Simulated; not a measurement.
**Geometry relaxation, with input and output: C₂H₈AlClO (part 1 of 2)**

System: C₂H₈AlClO.
Method: RKS PBE0-D4/def2-SVP.

The input holds or restrains some coordinates. Figures and captions count atoms from 1; the log counts them from 0 in places.

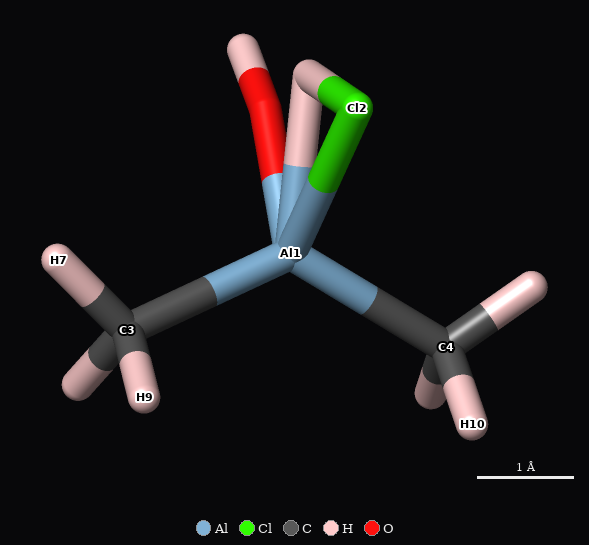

**Figure 1.** The starting structure (stick view, seen at a tilt; atoms are numbered from 1 in the order of the input). Sticks mark near contacts. Bond lengths as drawn: Al–C 1.99 Å, Al–Cl 2.31 Å, Al–H 1.88 Å, Al–O 1.77 Å, Cl–H 1.48 Å, C–H 1.09 to 1.10 Å and H–O 0.95 Å.

**Results in brief**

| quantity | value |
| --- | --- |
| outcome | converged under the restraints of the input |
| total energy | −23352.5700 eV |
| mean-field energy | −23352.3418 eV |
| dispersion energy | −0.2282 eV |
| SCF solution under orbital rotations | stable |
| largest force (length of the vector) at the end, held atoms and coordinates included | 1.963 eV/Å |
| dipole moment | 2.43 D |
| hardware | 8 threads of Arm Neoverse V1, 23 GiB of memory available, shared host |
| wall time | 19 s (CPU time 2 min) |
| peak memory | 0.3 GiB |

**The input**
```yaml
crystal:
  periodic: [false, false, false]
  atoms:
    - {symbol: Al, position_ang: [0.082200, 0.052800, -0.045000]}
    - {symbol: Cl, position_ang: [2.018400, 0.155700, -1.298400]}
    - {symbol: C, position_ang: [0.543200, -0.887500, 1.651800]}
    - {symbol: C, position_ang: [-1.404100, -0.385600, -1.299700]}
    - {symbol: H, position_ang: [1.340200, 1.309200, -0.660900]}
    - {symbol: O, position_ang: [0.391700, 1.792000, 0.042200]}
    - {symbol: H, position_ang: [1.457700, -0.529300, 2.137100]}
    - {symbol: H, position_ang: [-0.253500, -0.800600, 2.396600]}
    - {symbol: H, position_ang: [0.680600, -1.960000, 1.493300]}
    - {symbol: H, position_ang: [-1.450000, -1.456900, -1.508000]}
    - {symbol: H, position_ang: [-2.382300, -0.123900, -0.886100]}
    - {symbol: H, position_ang: [-1.340100, 0.113900, -2.272500]}
    - {symbol: H, position_ang: [0.315900, 2.720100, 0.249600]}
basis:
  gaussian: {orbitals: def2-SVP}
hamiltonian: {xc: pbe0, dispersion: d4}
relax: {f_tol: 0.04, max_steps: 150, escape_saddle: false, constraints: [{distance: [0, 5]}, {distance: [1, 4]}, {distance: [0, 1]}, {distance: [4, 5]}]}
```

Run as:
```bash
dft run in.yaml --threads 8 --pin off --events-out ev --progress --plain --max-ram 19148MiB
```

**What the program printed**
```
Functional definition: PBE0
  name "PBE0"
  cite "Adamo & Barone, J. Chem. Phys. 110, 6158 (1999) doi:10.1063/1.478522"
  cite "Perdew, Burke & Ernzerhof, Phys. Rev. Lett. 77, 3865 (1996) doi:10.1103/PhysRevLett.77.3865"
  parent pbe
  parameter a = 0.25
  parameter kappa = 0.804
  parameter beta = 0.06672455060314922
  exchange = (1 - a)*pbe_x(kappa = kappa, mu = beta*pi^2/3) + a*exact_x
  correlation = pbe_c(beta = beta)
1242 factors; integrals over basis functions are off by at most 3.9e-4 eV
mean field evaluation 1: about -23340.2957 eV, gradient 7.3e1 eV
mean field evaluation 2: about -23334.0547 eV, gradient 8.9e1 eV
mean field evaluation 4: about -23352.0684 eV, gradient 3.2e0 eV
mean field evaluation 8: about -23352.1098 eV, gradient 9.6e-2 eV
mean field evaluation 16: about -23352.1098 eV, gradient 8.0e-5 eV
mean field -23352.10979276 eV, -858.1742062554 hartree, gradient 8.0e-5 eV, S^2 0.000000; 0 other end points of the search recorded, 0 dependent functions left out
the calculation of the forces begins
reference -23352.10982184 eV, -858.1742073241 hartree; 29, 29 occupied and 89, 89 virtual orbitals, 1242 factors
relax step   1: F+E_penalty+E_count = -23352.33500521 eV  Δ(F+E_penalty+E_count) = +0.000e0 eV  max|allowed force component| = 9.513e-1 eV/Å  Δτ_max = 0.0000 Å  (26 SCF iters, accepted)
  distance Al 0 - O 5 held at 1.768675 Å   reaction = -1.2246e0 eV/Å
  distance Cl 1 - H 4 held at 1.482202 Å   reaction = -6.1437e-1 eV/Å
  distance Al 0 - Cl 1 held at 2.308781 Å   reaction = -8.9572e-1 eV/Å
  distance H 4 - O 5 held at 1.275577 Å   reaction = +7.9049e-1 eV/Å
these checks for a lower state are left out or cut short: starts, cluster_reference, orbital_swaps, neighbouring_geometries, increment
1242 factors; integrals over basis functions are off by at most 4.0e-4 eV
mean field -23352.25017192 eV, -858.1793650946 hartree, gradient 6.6e-6 eV, S^2 0.000000; 0 other end points of the search recorded, 0 dependent functions left out
[... from here on the field's lines of each further geometry are left out, up to the last ...]
relax step   2: F+E_penalty+E_count = -23352.47718373 eV  Δ(F+E_penalty+E_count) = -1.422e-1 eV  max|allowed force component| = 2.822e-1 eV/Å  Δτ_max = 0.1067 Å  (29 SCF iters, accepted)
relax step   3: F+E_penalty+E_count = -23352.49818994 eV  Δ(F+E_penalty+E_count) = -2.101e-2 eV  max|allowed force component| = 2.117e-1 eV/Å  Δτ_max = 0.0516 Å  (27 SCF iters, accepted)
relax step   4: F+E_penalty+E_count = -23352.51591158 eV  Δ(F+E_penalty+E_count) = -1.772e-2 eV  max|allowed force component| = 1.601e-1 eV/Å  Δτ_max = 0.0883 Å  (29 SCF iters, accepted)
relax step   5: F+E_penalty+E_count = -23352.47338788 eV  Δ(F+E_penalty+E_count) = +4.252e-2 eV  max|allowed force component| = 2.041e0 eV/Å  Δτ_max = 0.1927 Å  (29 SCF iters, rejected (line search))
relax step   6: F+E_penalty+E_count = -23352.52514658 eV  Δ(F+E_penalty+E_count) = -9.235e-3 eV  max|allowed force component| = 1.209e-1 eV/Å  Δτ_max = 0.0406 Å  (27 SCF iters, accepted)
relax step   7: F+E_penalty+E_count = -23352.53628161 eV  Δ(F+E_penalty+E_count) = -1.114e-2 eV  max|allowed force component| = 1.161e-1 eV/Å  Δτ_max = 0.0999 Å  (28 SCF iters, accepted)
relax step   8: F+E_penalty+E_count = -23352.55292977 eV  Δ(F+E_penalty+E_count) = -1.665e-2 eV  max|allowed force component| = 3.132e-1 eV/Å  Δτ_max = 0.1499 Å  (29 SCF iters, accepted)
relax step   9: F+E_penalty+E_count = -23352.52599063 eV  Δ(F+E_penalty+E_count) = +2.694e-2 eV  max|allowed force component| = 1.545e0 eV/Å  Δτ_max = 0.1987 Å  (27 SCF iters, rejected (line search))
relax step  10: F+E_penalty+E_count = -23352.56360196 eV  Δ(F+E_penalty+E_count) = -1.067e-2 eV  max|allowed force component| = 1.811e-1 eV/Å  Δτ_max = 0.0993 Å  (28 SCF iters, accepted)
relax step  11: F+E_penalty+E_count = -23352.56935748 eV  Δ(F+E_penalty+E_count) = -5.756e-3 eV  max|allowed force component| = 5.829e-2 eV/Å  Δτ_max = 0.1000 Å  (27 SCF iters, accepted)
relax step  12: F+E_penalty+E_count = -23352.56718241 eV  Δ(F+E_penalty+E_count) = +2.175e-3 eV  max|allowed force component| = 1.762e-1 eV/Å  Δτ_max = 0.0450 Å  (29 SCF iters, rejected (line search))
the calculation of the forces begins
reference -23352.34177816 eV, -858.1827315617 hartree; 29, 29 occupied and 89, 89 virtual orbitals, 1242 factors
relax step  13: F+E_penalty+E_count = -23352.56998302 eV  Δ(F+E_penalty+E_count) = -6.255e-4 eV  max|allowed force component| = 3.341e-2 eV/Å  Δτ_max = 0.0225 Å  (28 SCF iters, accepted)
```

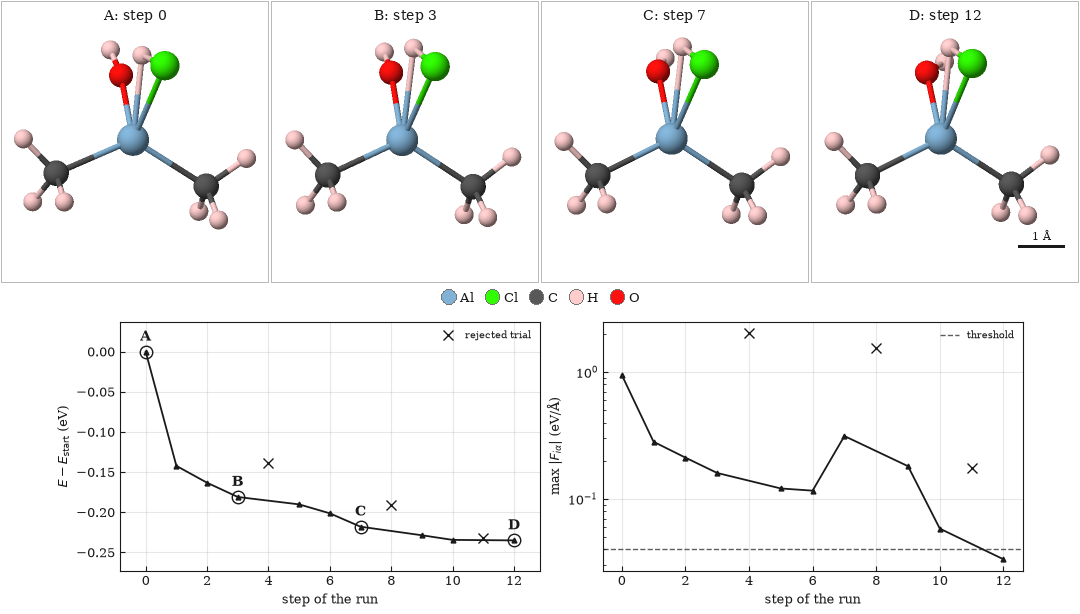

**Figure 2.** Frames of the restrained relaxation (ball-and-stick view, seen at an oblique angle) above the curves, on which the letters mark them (the first geometry is step 0 here and step 1 in the log).

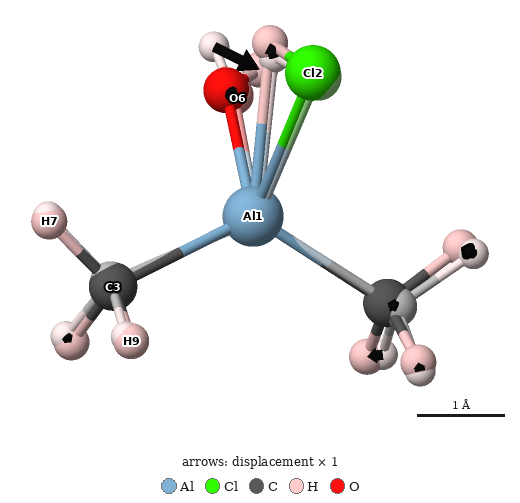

**Figure 3.** Start (faint) and end (solid) with the displacements as black arrows, at true length (ball-and-stick view, seen at an oblique angle). The two geometries are laid on each other by the best rigid fit. The atom that moves furthest after the best rigid fit is H13 (0.60 Å). Largest moves by element: H 0.60 Å, O 0.15 Å, C 0.12 Å, Cl 0.08 Å, Al 0.06 Å. Among the contacts that change: Al1–H5 1.882 → 2.022 Å, Al1–C3 1.994 → 1.950 Å, Al1–C4 1.994 → 1.957 Å, C3–H8 1.094 → 1.104 Å. Among the angles that change: Al1–O6–H13 162.4° → 127.1°, Al1–Cl2–H5 54.4° → 59.8°, Al1–H5–Cl2 85.8° → 80.8°. After 12 geometry steps the energy has fallen by 0.235 eV. The largest force component left free by the constraints goes from 0.95 to 0.033 eV/Å. The line search rejected the trial steps at points 4, 8, 11 (counted from 0) and went back. (Atoms are counted from 1 in the order of the input.)

```
  distance Al 0 - O 5 held at 1.768675 Å   reaction = -1.7226e0 eV/Å
  distance Cl 1 - H 4 held at 1.482202 Å   reaction = -1.0034e0 eV/Å
  distance Al 0 - Cl 1 held at 2.308781 Å   reaction = -6.6983e-1 eV/Å
  distance H 4 - O 5 held at 1.275577 Å   reaction = +4.7526e-1 eV/Å
1242 factors; integrals over basis functions are off by at most 4.0e-4 eV
mean field -23352.34174942 eV, -858.1827305053 hartree, gradient 4.8e-6 eV, S^2 0.000000; 1 other end points of the search recorded, 0 dependent functions left out
the calculation of the forces begins
reference -23352.34177816 eV, -858.1827315617 hartree; 29, 29 occupied and 89, 89 virtual orbitals, 1242 factors
Total energy: -23352.57001176 eV, -858.1911189918 hartree
Atom 0 at     0.134609     0.048414    -0.010236 Å, force    -0.941808    -1.703293     0.255595 eV/Å
Atom 1 at     2.071859     0.182652    -1.259040 Å, force     0.961822    -0.783420    -0.768876 eV/Å
Atom 2 at     0.504658    -0.932593     1.633407 Å, force    -0.000077    -0.001227    -0.003532 eV/Å
Atom 3 at    -1.374140    -0.322776    -1.200237 Å, force    -0.003902     0.003443    -0.000204 eV/Å
Atom 4 at     1.485999     1.404774    -0.658948 Å, force    -0.759524     0.958181     0.699837 eV/Å
Atom 5 at     0.530649     1.768384     0.104067 Å, force     0.727001     1.556202    -0.183365 eV/Å
Atom 6 at     1.415188    -0.568074     2.135954 Å, force     0.000548    -0.000468    -0.000351 eV/Å
Atom 7 at    -0.327436    -0.839461     2.352624 Å, force     0.001041     0.000424     0.001071 eV/Å
Atom 8 at     0.641140    -2.010433     1.444038 Å, force     0.000520    -0.001608     0.000032 eV/Å
Atom 9 at    -1.380707    -1.382467    -1.507508 Å, force    -0.000067     0.003468     0.001518 eV/Å
Atom 10 at    -2.344103    -0.136302    -0.706822 Å, force    -0.000222     0.001244     0.000434 eV/Å
Atom 11 at    -1.354835     0.278850    -2.124227 Å, force     0.001320     0.000464     0.000102 eV/Å
Atom 12 at    -0.002982     2.508933    -0.203070 Å, force     0.013350    -0.033408    -0.002262 eV/Å
Dipole moment:    -0.197849     0.461139    -0.063130 e Å
```

**Trajectory as extended XYZ (Å, eV, eV/Å), 13 frames, from step=1 to step=13**
```
13
Properties=species:S:1:pos:R:3:forces:R:3 step=1 energy=-23352.33501
Al    0.0822    0.0528   -0.0450   -1.4165  -1.7657   0.6357
Cl    2.0184    0.1557   -1.2984    0.5982  -0.5059  -0.4773
C     0.5432   -0.8875    1.6518   -0.2296   0.2767  -0.5616
C    -1.4041   -0.3856   -1.2997    0.4728   0.0979   0.4664
H     1.3402    1.3092   -0.6609   -0.1314   1.7286   0.3759
O     0.3917    1.7920    0.0422    0.8790   0.3076  -0.5271
H     1.4577   -0.5293    2.1371    0.2144   0.2095  -0.0452
H    -0.2535   -0.8006    2.3966   -0.3070   0.0791   0.1959
H     0.6806   -1.9600    1.4933    0.0343  -0.3643  -0.1392
H    -1.4500   -1.4569   -1.5080    0.0446  -0.4025  -0.0376
H    -2.3823   -0.1239   -0.8861   -0.2887   0.1207   0.2213
H    -1.3401    0.1139   -2.2725    0.1828   0.1993  -0.1459
H     0.3159    2.7201    0.2496   -0.0528   0.0191   0.0389
13
Properties=species:S:1:pos:R:3:forces:R:3 step=2 energy=-23352.47718
Al    0.0828    0.0491   -0.0460   -1.0968  -1.5181   0.4671
Cl    2.0201    0.1845   -1.2945    0.8172  -0.6613  -0.6455
C     0.4981   -0.8988    1.6243   -0.0209   0.1385  -0.1719
C    -1.3978   -0.4115   -1.2529    0.1772   0.0791   0.1007
H     1.4045    1.3894   -0.6894   -0.6466   1.1399   0.6148
O     0.4214    1.7838    0.0214    1.0058   0.9662  -0.5005
H     1.4206   -0.5109    2.0842    0.0334   0.0038   0.0309
H    -0.3067   -0.8009    2.3706   -0.0498   0.0167   0.0288
H     0.6441   -1.9772    1.4568    0.0047  -0.0556  -0.0291
H    -1.4254   -1.4885   -1.4808    0.0171  -0.0526   0.0008
H    -2.3785   -0.1534   -0.8218   -0.0486   0.0190   0.0365
H    -1.3107    0.1243   -2.2114   -0.0149   0.0148  -0.0341
H     0.3273    2.7100    0.2395   -0.1778  -0.0904   0.1014
```
